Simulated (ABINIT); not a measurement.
# Te2W (P6_3/mmc): G0W0 in ABINIT against the screening cutoff in the self-energy

How does the gap of Te2W (P6_3/mmc) converge in the screening cutoff in the self-energy?

Calculated with ABINIT 10.8.3; PBEsol and many-body steps on it, plane waves.

**1. Set-up**

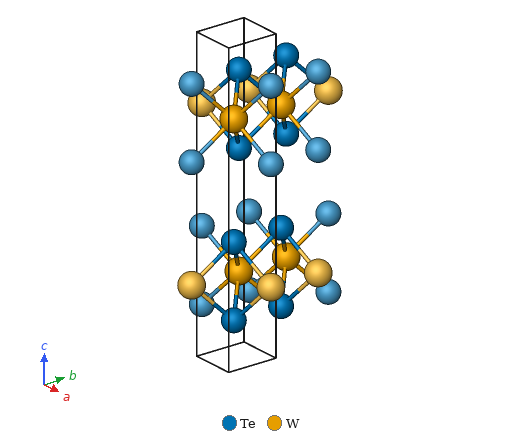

The starting structure, seen slightly off an axis (tellurium blue, tungsten orange). 1×2×1 cells are drawn. Some periodic images of atoms are drawn too.

As a file:

```cif
data_structure
_symmetry_space_group_name_H-M 'P 1'
_symmetry_Int_Tables_number 1
_cell_length_a 3.5615
_cell_length_b 3.5615
_cell_length_c 14.8472
_cell_angle_alpha 90.000
_cell_angle_beta 90.000
_cell_angle_gamma 120.000
_cell_volume 163.10
loop_
_atom_site_label
_atom_site_type_symbol
_atom_site_fract_x
_atom_site_fract_y
_atom_site_fract_z
_atom_site_occupancy
Te1 Te 0.33333 0.66667 0.87082 1
Te2 Te 0.66667 0.33333 0.12918 1
Te3 Te 0.66667 0.33333 0.37082 1
Te4 Te 0.33333 0.66667 0.62918 1
W5 W 0.33333 0.66667 0.25000 1
W6 W 0.66667 0.33333 0.75000 1
```

The cell and positions are those that the Materials Project relaxed with its own functionals (PBE, PBE+U or r2SCAN), kept fixed. Spin-orbit coupling is left out unless a step names it.

**2. Screening, 3×3×1 mesh, 416 bands, screening to 176.9 eV**

This step: ABINIT 10.8.3; RPA screening on PBEsol, plane waves, norm-conserving pseudopotentials.

The RPA dielectric matrix is built and inverted for each q.

Contents of run.abi:

```
acell 3*1.0 Angstrom
rprim 
  3.561546647824 -0.000000000006 0.000000000000
  -1.780773323907 3.084389873782 0.000000000000
  0.000000000000 0.000000000000 14.847225700000
ntypat 2
znucl 52 74
natom 6
typat 1 1 1 1 2 2
xred 
  0.333333333333 0.666666666667 0.870815100000
  0.666666666667 0.333333333333 0.129184900000
  0.666666666667 0.333333333333 0.370815100000
  0.333333333333 0.666666666667 0.629184900000
  0.333333333333 0.666666666667 0.250000000000
  0.666666666667 0.333333333333 0.750000000000
pp_dirpath "pseudos"
pseudos "Te.upf, W.upf"
ecut 34
ngkpt 3 3 1
nshiftk 1
shiftk 0 0 0
kptopt 1
chksymbreak 0
istwfk *1
occopt 1
irdwfk 1
optdriver 3
nband 416
ecuteps 6.5
inclvkb 2
awtr 1
symchi 1
indata_prefix "in"
outdata_prefix "out"
tmpdata_prefix "tmp"
```

Launch:

```
OMP_NUM_THREADS=1 mpirun -n 4 abinit run.abi > log
```

The log of the run:

```text
.Version 10.8.3 of ABINIT. v10.8.2 released Aug 2026.

 Symmetries : space group P6_3/m m c (#194); Bravais hP (primitive hexag.)
[... echo of the input left out ...]
== DATASET  1 ==================================================================
-   mpi_nproc: 4, omp_nthreads: 1 (-1 if OMP is not activated)

--- !DatasetInfo
iteration_state: {dtset: 1, }
dimensions: {natom: 6, nkpt: 3, mband: 416, nsppol: 1, nspinor: 1, nspden: 1, mpw: 10443, }
cutoff_energies: {ecut:  34.0, pawecutdg:  -1.0, }
electrons: {nelect:   9.20000000E+01, charge:   0.00000000E+00, occopt:   1.00000000E+00, tsmear:   1.00000000E-02, }

 SCREENING: Calculation of the susceptibility and dielectric matrices

 Based on a program developped by R.W. Godby, V. Olevano, G. Onida, and L. Reining.
 Incorporated in ABINIT by V. Olevano, G.-M. Rignanese, and M. Torrent.
.Using double precision arithmetic ; gwpc =  8

[... cell and pseudopotentials left out ...]
--------------------------------------------------------------------------------

 ==== K-mesh for the wavefunctions ====
 Number of points in the irreducible wedge :     3
[... list of points left out ...]
 Together with 24 symmetry operations and time-reversal symmetry
 yields     9 points in the full Brillouin Zone.

 ==== Q-mesh for the screening function ====
 Number of points in the irreducible wedge :     3
[... list of points left out ...]
 Together with 24 symmetry operations and time-reversal symmetry
 yields     9 points in the full Brillouin Zone.

 setmesh: FFT mesh size selected  =    24x   24x  108
          total number of points  =        62208

 vcoul_init : cutoff-mode = AUXILIARY_FUNCTION
 q-points for optical limit:   1
     1)      0.000010    0.000020    0.000030

- screening: taking advantage of time-reversal symmetry
- Maximum band index for partially occupied states nbvw = 46
- Remaining bands to be divided among processors   nbcw = 370
- Number of bands treated by each node ~92

 Number of electrons calculated from density =   92.0000; Expected =   92.0000
 average of density, n =  0.083587
 r_s =    1.4188
 omega_plasma =   27.8885 [eV]

 calculating chi0 at frequencies [eV] :
  1    0.000000E+00    0.000000E+00
  2    0.000000E+00    2.788846E+01

--------------------------------------------------------------------------------
  q-point number  1        q = ( 0.000000, 0.000000, 0.000000) [r.l.u.]
--------------------------------------------------------------------------------
[... chi0 elements left out ...]
 For q-point:  0.000010 0.000020 0.000030
  dielectric constant =  27.5331
  dielectric constant without local fields =  32.0824

  Average fulfillment of the sum rule on Im[epsilon] for q-point    1 :    104.51  [%]
[... wings left out ...]
  q-point number  2        q = ( 0.333333, 0.000000, 0.000000) [r.l.u.]
--------------------------------------------------------------------------------
[... chi0 elements left out ...]
  Average fulfillment of the sum rule on Im[epsilon] for q-point    2 :     98.80  [%]

 [... 1 further q-points ...]
```

It took 5.5 min on 4 MPI ranks of Arm Neoverse V1, shared host; peak memory 2.8 GiB.

Numbers from this step:

```
ε∞ with local fields, on this mesh, along the program's q direction : 27.53
the same without local fields                                       : 32.08
plasma frequency                                                    : 27.89 eV
plane waves in the screening matrix                                 : 849
```

Local fields lower ε∞ by 14 %. On a Γ-centred mesh this coarse the value itself is usually too large, while a short band sum pulls it down.

**3. 0.7 Ha**

This step: G0W0 on PBEsol, plane waves, norm-conserving pseudopotentials.

run.abi, as its differences from that of step 2:

```diff
@@ -27,8 +27,17 @@
 irdwfk 1
-optdriver 3
+optdriver 4
 nband 416
-ecuteps 6.5
-inclvkb 2
-awtr 1
-symchi 1
+gwcalctyp 0
+ecutsigx 34
+symsigma 1
+nkptgw 2
+kptgw 
+  0.3333333333 0.3333333333 0.0000000000
+  0.0000000000 0.0000000000 0.0000000000
+bdgw 
+  45 48
+  45 48
+ecuteps 0.7
+irdscr 1
+ppmodel 1
 indata_prefix "in"
```

The log of the run:

```text
.Version 10.8.3 of ABINIT. v10.8.2 released Aug 2026.

 Symmetries : space group P6_3/m m c (#194); Bravais hP (primitive hexag.)
[... echo of the input left out ...]
== DATASET  1 ==================================================================
-   mpi_nproc: 4, omp_nthreads: 1 (-1 if OMP is not activated)

--- !DatasetInfo
iteration_state: {dtset: 1, }
dimensions: {natom: 6, nkpt: 3, mband: 416, nsppol: 1, nspinor: 1, nspden: 1, mpw: 10443, }
cutoff_energies: {ecut:  34.0, pawecutdg:  -1.0, }
electrons: {nelect:   9.20000000E+01, charge:   0.00000000E+00, occopt:   1.00000000E+00, tsmear:   1.00000000E-02, }

 SIGMA: Calculation of the GW corrections

 Based on a program developped by R.W. Godby, V. Olevano, G. Onida, and L. Reining.
 Incorporated in ABINIT by V. Olevano, G.-M. Rignanese, and M. Torrent.
.Using double precision arithmetic ; gwpc =  8

[... cell and pseudopotentials left out ...]
--------------------------------------------------------------------------------

 ==== K-mesh for the wavefunctions ====
 Number of points in the irreducible wedge :     3
[... list of points left out ...]
 Together with 24 symmetry operations and time-reversal symmetry
 yields     9 points in the full Brillouin Zone.

 ==== Q-mesh for screening function ====
 Number of points in the irreducible wedge :     3
[... list of points left out ...]
 Together with 24 symmetry operations and time-reversal symmetry
 yields     9 points in the full Brillouin Zone.

 vcoul_init : cutoff-mode = AUXILIARY_FUNCTION
 q-points for optical limit:   1
     1)      0.000010    0.000020    0.000030
 setmesh: FFT mesh size selected  =    32x   32x  150
          total number of points  =       153600

 Number of electrons calculated from density =   92.0000; Expected =   92.0000
 average of density, n =  0.083587
 r_s =    1.4188
 omega_plasma =   27.8885 [eV]

 === KS Band Gaps ===
  >>>> For spin  1
   Minimum direct gap =   0.9397 [eV], located at k-point      :   0.3333  0.3333  0.0000
   Fundamental gap    =   0.9397 [eV], Top of valence bands at :   0.3333  0.3333  0.0000
                                       Bottom of conduction at :   0.3333  0.3333  0.0000
 SIGMA fundamental parameters:
 PLASMON POLE MODEL  1
 number of plane-waves for SigmaX                10399
 number of plane-waves for SigmaC and W             41
 number of plane-waves for wavefunctions         10399
 number of bands                                   416
 number of independent spin polarizations            1
 number of spinorial components                      1
 number of k-points in IBZ                           3
 number of q-points in IBZ                           3
 number of symmetry operations                      24
 number of k-points in BZ                            9
 number of q-points in BZ                            9
 number of frequencies for dSigma/dE                 9
 frequency step for dSigma/dE [eV]                0.25
 number of omega for Sigma on real axis              0
 max omega for Sigma on real axis  [eV]           0.00
 zcut for avoiding poles [eV]                     0.10

 EPSILON^-1 parameters (SCR file):
 dimension of the eps^-1 matrix on file            849
 dimension of the eps^-1 matrix used                41
 number of plane-waves for wavefunctions         10399
 number of bands                                   416
 number of q-points in IBZ                           3
 number of frequencies                               2
 number of real frequencies                          1
 number of imag frequencies                          1

 matrix elements of self-energy operator (all in [eV])

 Perturbative Calculation

--- !SelfEnergy_ee
iteration_state: {dtset: 1, }
kpoint     : [   0.333,    0.333,    0.000, ]
spin       : 1
KS_gap     :    0.940
QP_gap     :    1.541
Delta_QP_KS:    0.601
data: !SigmaeeData |
     Band     E0 <VxcDFT>   SigX SigC(E0)      Z dSigC/dE  Sig(E)    E-E0       E
       45   7.168 -14.377 -15.386   1.513   0.801  -0.249 -13.973   0.403   7.571
       46   7.323 -14.879 -15.848   1.523   0.801  -0.249 -14.436   0.443   7.766
       47   8.263 -15.555 -10.612  -3.632   0.796  -0.257 -14.511   1.044   9.306
       48   8.263 -15.555 -10.612  -3.632   0.796  -0.257 -14.511   1.044   9.306

--- !SelfEnergy_ee
iteration_state: {dtset: 1, }
kpoint     : [   0.000,    0.000,    0.000, ]
spin       : 1
KS_gap     :    3.023
QP_gap     :    2.900
Delta_QP_KS:   -0.124
data: !SigmaeeData |
     Band     E0 <VxcDFT>   SigX SigC(E0)      Z dSigC/dE  Sig(E)    E-E0       E
       45   6.478 -13.801 -14.633   1.287   0.799  -0.252 -13.438   0.363   6.841
       46   7.254 -15.013 -15.556   1.127   0.800  -0.249 -14.546   0.468   7.721
       47  10.277 -13.982 -10.386  -3.172   0.812  -0.232 -13.638   0.344  10.621
       48  10.277 -13.982 -10.386  -3.172   0.812  -0.232 -13.638   0.344  10.621

== END DATASET(S) ==============================================================
================================================================================

 -outvars: echo values of variables after computation  --------
           etotal      0.0000000000E+00
            nband         416
             nkpt           3
          spgroup         194
 [... the other variables as echoed above ...]

 Calculation completed.
```

Wall time 9.2 s (4 MPI ranks); peak memory 1.1 GiB; 36 s of CPU time.

Numbers from this step:

| Quantity | Value |
| --- | --- |
| G0W0 gap on the points computed | 1.540 eV |
| starting gap on the mesh | 0.9396 eV |
| k of the valence top | 0.3333, 0.3333, 0 |
| k of the conduction bottom | 0.3333, 0.3333, 0 |
| Z at the valence top | 0.801 |
| Z at the conduction bottom | 0.796 |
| least direct G0W0 gap on the computed points | 1.540 eV |

**4. 1.3 Ha**

run.abi, as its differences from that of step 3:

```diff
@@ -39,3 +39,3 @@
   45 48
-ecuteps 0.7
+ecuteps 1.3
 irdscr 1
```

The log of the run:

```text
.Version 10.8.3 of ABINIT. v10.8.2 released Aug 2026.

 Symmetries : space group P6_3/m m c (#194); Bravais hP (primitive hexag.)
[... echo of the input left out ...]
== DATASET  1 ==================================================================
-   mpi_nproc: 4, omp_nthreads: 1 (-1 if OMP is not activated)

--- !DatasetInfo
iteration_state: {dtset: 1, }
dimensions: {natom: 6, nkpt: 3, mband: 416, nsppol: 1, nspinor: 1, nspden: 1, mpw: 10443, }
cutoff_energies: {ecut:  34.0, pawecutdg:  -1.0, }
electrons: {nelect:   9.20000000E+01, charge:   0.00000000E+00, occopt:   1.00000000E+00, tsmear:   1.00000000E-02, }

 SIGMA: Calculation of the GW corrections

 Based on a program developped by R.W. Godby, V. Olevano, G. Onida, and L. Reining.
 Incorporated in ABINIT by V. Olevano, G.-M. Rignanese, and M. Torrent.
.Using double precision arithmetic ; gwpc =  8

[... cell and pseudopotentials left out ...]
--------------------------------------------------------------------------------

 ==== K-mesh for the wavefunctions ====
 Number of points in the irreducible wedge :     3
[... list of points left out ...]
 Together with 24 symmetry operations and time-reversal symmetry
 yields     9 points in the full Brillouin Zone.

 ==== Q-mesh for screening function ====
 Number of points in the irreducible wedge :     3
[... list of points left out ...]
 Together with 24 symmetry operations and time-reversal symmetry
 yields     9 points in the full Brillouin Zone.

 vcoul_init : cutoff-mode = AUXILIARY_FUNCTION
 q-points for optical limit:   1
     1)      0.000010    0.000020    0.000030
 setmesh: FFT mesh size selected  =    32x   32x  150
          total number of points  =       153600

 Number of electrons calculated from density =   92.0000; Expected =   92.0000
[...]
number of omega for Sigma on real axis              0
 max omega for Sigma on real axis  [eV]           0.00
 zcut for avoiding poles [eV]                     0.10

 EPSILON^-1 parameters (SCR file):
 dimension of the eps^-1 matrix on file            849
 dimension of the eps^-1 matrix used                81
 number of plane-waves for wavefunctions         10399
 number of bands                                   416
 number of q-points in IBZ                           3
 number of frequencies                               2
 number of real frequencies                          1
 number of imag frequencies                          1

 matrix elements of self-energy operator (all in [eV])

 Perturbative Calculation

--- !SelfEnergy_ee
iteration_state: {dtset: 1, }
kpoint     : [   0.333,    0.333,    0.000, ]
spin       : 1
KS_gap     :    0.940
QP_gap     :    1.489
Delta_QP_KS:    0.549
data: !SigmaeeData |
     Band     E0 <VxcDFT>   SigX SigC(E0)      Z dSigC/dE  Sig(E)    E-E0       E
       45   7.168 -14.377 -15.386   1.160   0.786  -0.272 -14.258   0.119   7.287
       46   7.323 -14.879 -15.848   1.166   0.786  -0.273 -14.724   0.155   7.477
       47   8.263 -15.555 -10.612  -4.043   0.782  -0.279 -14.851   0.704   8.966
[...]
--- !SelfEnergy_ee
iteration_state: {dtset: 1, }
kpoint     : [   0.000,    0.000,    0.000, ]
spin       : 1
KS_gap     :    3.023
QP_gap     :    2.913
Delta_QP_KS:   -0.110
data: !SigmaeeData |
     Band     E0 <VxcDFT>   SigX SigC(E0)      Z dSigC/dE  Sig(E)    E-E0       E
[...]
47  10.277 -13.982 -10.386  -3.471   0.800  -0.250 -13.882   0.100  10.377
       48  10.277 -13.982 -10.386  -3.471   0.800  -0.250 -13.882   0.100  10.377

== END DATASET(S) ==============================================================
================================================================================

 -outvars: echo values of variables after computation  --------
           etotal      0.0000000000E+00
            nband         416
             nkpt           3
          spgroup         194
 [... the other variables as echoed above ...]

 Calculation completed.
```

Elapsed: 10 s, on 4 MPI ranks; peak memory 1.3 GiB.

Numbers from this step:

- G0W0 gap on the points computed: 1.489 eV
- starting gap on the mesh: 0.9396 eV
- k of the valence top: 0.3333, 0.3333, 0
- k of the conduction bottom: 0.3333, 0.3333, 0
- Z at the valence top: 0.786
- Z at the conduction bottom: 0.782
- least direct G0W0 gap on the computed points: 1.489 eV

**5. 2.3 Ha**

The self-energy is evaluated for the states that the input lists, and the levels follow from it, in one-shot runs by the linearised quasiparticle equation.

run.abi, as its differences from that of step 4:

```diff
@@ -39,3 +39,3 @@
   45 48
-ecuteps 1.3
+ecuteps 2.3
 irdscr 1
```

The log of the run:

```text
.Version 10.8.3 of ABINIT. v10.8.2 released Aug 2026.

 Symmetries : space group P6_3/m m c (#194); Bravais hP (primitive hexag.)
[... echo of the input left out ...]
== DATASET  1 ==================================================================
-   mpi_nproc: 4, omp_nthreads: 1 (-1 if OMP is not activated)

--- !DatasetInfo
iteration_state: {dtset: 1, }
dimensions: {natom: 6, nkpt: 3, mband: 416, nsppol: 1, nspinor: 1, nspden: 1, mpw: 10443, }
cutoff_energies: {ecut:  34.0, pawecutdg:  -1.0, }
[...]
Band     E0 <VxcDFT>   SigX SigC(E0)      Z dSigC/dE  Sig(E)    E-E0       E
[...]
47  10.277 -13.982 -10.386  -3.657   0.794  -0.260 -14.031  -0.049  10.228
       48  10.277 -13.982 -10.386  -3.657   0.794  -0.260 -14.031  -0.049  10.228

== END DATASET(S) ==============================================================
================================================================================

 -outvars: echo values of variables after computation  --------
           etotal      0.0000000000E+00
            nband         416
             nkpt           3
          spgroup         194
 [... the other variables as echoed above ...]

 Calculation completed.
```

It took 13 s on 4 MPI ranks; peak memory 1.4 GiB; 51 s of CPU time.

Numbers from this step:

```
G0W0 gap on the points computed              : 1.488 eV
starting gap on the mesh                     : 0.9396 eV
k of the valence top                         : 0.3333, 0.3333, 0
k of the conduction bottom                   : 0.3333, 0.3333, 0
least direct G0W0 gap on the computed points : 1.488 eV
```

The gap on the mesh goes from 0.94 eV to 1.49 eV, a correction of +0.55 eV.

**6. 3.2 Ha**

run.abi, as its differences from that of step 5:

```diff
@@ -39,3 +39,3 @@
   45 48
-ecuteps 2.3
+ecuteps 3.2
 irdscr 1
```

The log of the run:

```text
.Version 10.8.3 of ABINIT. v10.8.2 released Aug 2026.

 Symmetries : space group P6_3/m m c (#194); Bravais hP (primitive hexag.)
[... echo of the input left out ...]
== DATASET  1 ==================================================================
-   mpi_nproc: 4, omp_nthreads: 1 (-1 if OMP is not activated)

--- !DatasetInfo
iteration_state: {dtset: 1, }
dimensions: {natom: 6, nkpt: 3, mband: 416, nsppol: 1, nspinor: 1, nspden: 1, mpw: 10443, }
cutoff_energies: {ecut:  34.0, pawecutdg:  -1.0, }
[...]
Band     E0 <VxcDFT>   SigX SigC(E0)      Z dSigC/dE  Sig(E)    E-E0       E
[...]
47  10.277 -13.982 -10.386  -3.765   0.790  -0.266 -14.116  -0.134  10.143
       48  10.277 -13.982 -10.386  -3.765   0.790  -0.266 -14.116  -0.134  10.143

== END DATASET(S) ==============================================================
================================================================================

 -outvars: echo values of variables after computation  --------
           etotal      0.0000000000E+00
            nband         416
             nkpt           3
          spgroup         194
 [... the other variables as echoed above ...]

 Calculation completed.
```

Run time: 21 s. Hardware: 4 MPI ranks; peak memory 1.4 GiB; 84 s of CPU time.

Numbers from this step:

```
G0W0 gap on the points computed              : 1.486 eV
starting gap on the mesh                     : 0.9396 eV
k of the valence top                         : 0.3333, 0.3333, 0
k of the conduction bottom                   : 0.3333, 0.3333, 0
least direct G0W0 gap on the computed points : 1.486 eV
```

Against the run before, the gap moves by −0.002 eV.

(Part 1 of 2 ends here.)

[Paths, hosts, dates, memory and timing lines, banners, echoed tables and standing remarks are left out of the program output.]

[Logs are printed without paths, hosts, clocks, repeated set-up lines and the standing remarks that a program may print on its own settings, such as how far it seeks lower states.]

[Runs of the session that timed out or met a known fault of the program may be left out.]

[Hosts, paths, dates, database ids (printed as entryN), source tags and the programs' standing remarks are cut or masked in the printed files.]

[G0W0 gaps are taken among the corrected bands and points alone; a level outside them can change the order at an edge.]

[Where the unnamed code stands beside ABINIT at settings called matched, ABINIT's density can come from a denser mesh and the files from another edition; pairs whose starting gaps differed by over 0.03 eV were left out, so agreement reads better than it is.]
